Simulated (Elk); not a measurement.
## TiAl: 7 runs along one coordinate

System: TiAl (2 atoms in the cell).
Method: Kohn-Sham DFT of a periodic cell, LDA, APW+lo converged, no spin polarisation (Elk 11.2.3 (patched build)).

The 7 runs differ only in the geometry, by an even scaling of the cell at fixed fractional positions. The structure derives from an entry of the Crystallography Open Database.

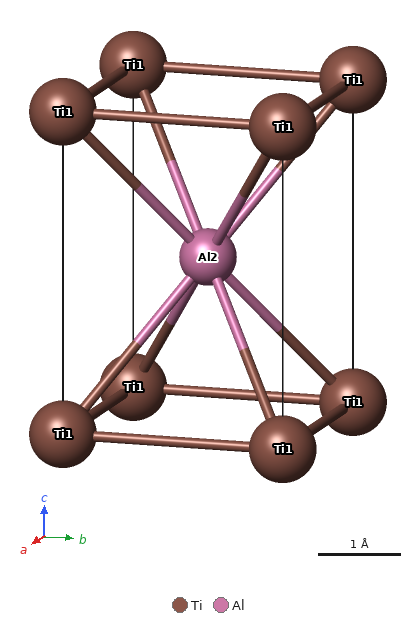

Figure 1. The structure of run 4 (ball-and-stick view of the cell of the calculation, seen slightly off an axis; atoms are numbered from 1 in the order of the input). An atom can appear more than once, as a periodic image.

### Input of run 4
```
tasks
  0

xctype
  3

rgkmax
  10.0

gmaxvr
  20.0

lmaxapw
  10

lmaxo
  10

nrmtscf
  1.5

nxlo
  2

lorbcnd
  .true.

nempty
  8

epspot
  1e-06

epsengy
  1e-05

maxscl
  120

stype
  3

swidth
  0.001837466

tforce
  .true.

sppath
  './'

avec
  5.36171993340 0.00000000000 0.00000000000
  0.00000000000 5.36171993340 0.00000000000
  0.00000000000 0.00000000000 7.67058731247

atoms
  2
  'Ti.in'
  1
  0.0000000000 0.0000000000 0.0000000000   0.000 0.000 0.000
  'Al.in'
  1
  0.5000000000 0.5000000000 0.5000000000   0.000 0.000 0.000

ngridk
  9 9 7
```

Command:
```bash
OMP_NUM_THREADS=2 elk
```

Lattice vectors (Å) and fractional positions of run 4:
```
   2.837300    0.000000    0.000000
   0.000000    2.837300    0.000000
   0.000000    0.000000    4.059100
Ti  0.000000  0.000000  0.000000
Al  0.500000  0.500000  0.500000
```

Run 2 has the same physical settings and fractional positions; its lattice vectors (Å) are:
```
   2.798953    0.000000    0.000000
   0.000000    2.798953    0.000000
   0.000000    0.000000    4.004241
```

### Results, with one run withheld

| run | volume per atom (Å³) | free energy per atom, from the lowest run given (meV) |
| --- | --- | --- |
| 1 | 15.358 | 0.00 |
| 2 | 15.685 | ? |
| 3 | 16.012 | 11.90 |
| 4 | 16.338 | 24.72 |
| 5 | 16.665 | 41.53 |
| 6 | 16.992 | 61.94 |
| 7 | 17.319 | 85.57 |

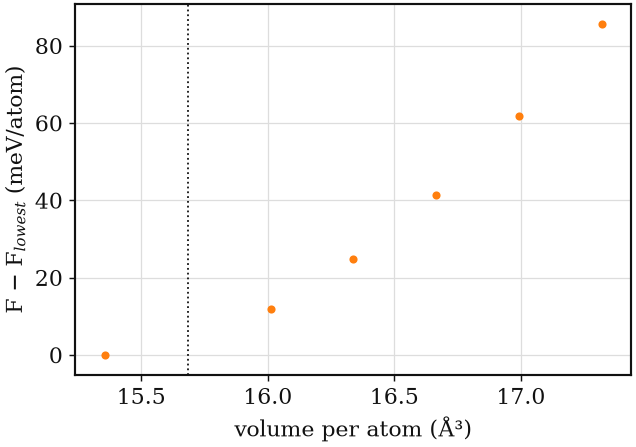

Figure 2. Free energy per atom of the runs given; the dotted line marks run 2.

What should run 2 give?

A cubic polynomial in V^(−2/3) (the Birch–Murnaghan form), fitted to the 6 runs given, misses them by at most 0.01 meV per atom. With x = V^(−2/3) − 0.15476 Å⁻², it reads F = 28.827 − 7764.8 x + 5.214e+05 x² + 41778 x³ (meV per atom). At run 2 it gives 3.49 meV per atom, and the run itself gives 3.48. The fit has no minimum inside this range.

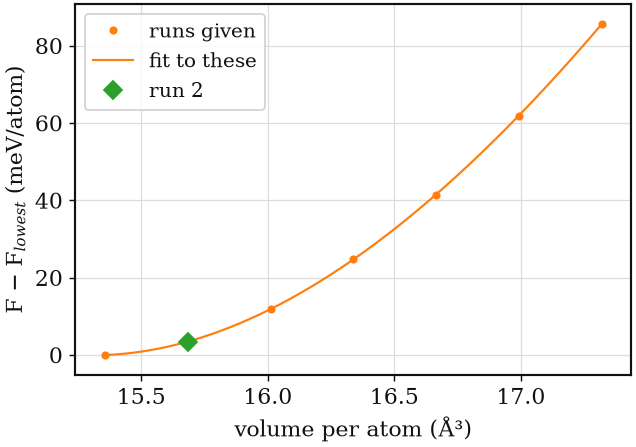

Figure 3. The fit and the withheld run.

### End of the output (run 2)
```
[...]

Charges :
 core                        :    14.00000000
 valence                     :    21.00000000
 interstitial                :    3.202407775
 muffin-tins (core leakage)
  species : 1 (Ti)
   atom 1                    :    20.45534945     ( -0.7573362986E-06)
  species : 2 (Al)
   atom 1                    :    11.34224277     (  0.5107382797E-03)
 total in muffin-tins        :    31.79759222
 total calculated charge     :    34.99948871
 total charge                :    35.00000000
 error                       :   0.5112878658E-03

┌──────────────────────────────┐
│ Self-consistent loop stopped │
└──────────────────────────────┘

Warning : core states of species 2 leak from the muffin-tin :   0.5107382797E-03

Wrote STATE.OUT

Forces :
 species :    1 (Ti)
  atom :    1
   Hellmann-Feynman          :    -0.00000000    0.00000000    0.00000000
   IBS                       :     0.00000000    0.00000000    0.00000000
   total force               :     0.00000000    0.00000000    0.00000000
   total magnitude           :     0.00000000
 species :    2 (Al)
  atom :    1
   Hellmann-Feynman          :    -0.00000000    0.00000000    0.00000000
   IBS                       :     0.00000000    0.00000000    0.00000000
   total force               :     0.00000000    0.00000000    0.00000000
   total magnitude           :     0.00000000
```

Warnings of the run: core states of species 2 leak from the muffin-tin.

Cost: 7 timed runs behind this (LDA equation of state; inputs of 2 atoms) took 57 to 68 s of wall time each (median 64 s), on 2 threads of Arm Neoverse V2. The hosts were shared with other jobs, which can slow a run.
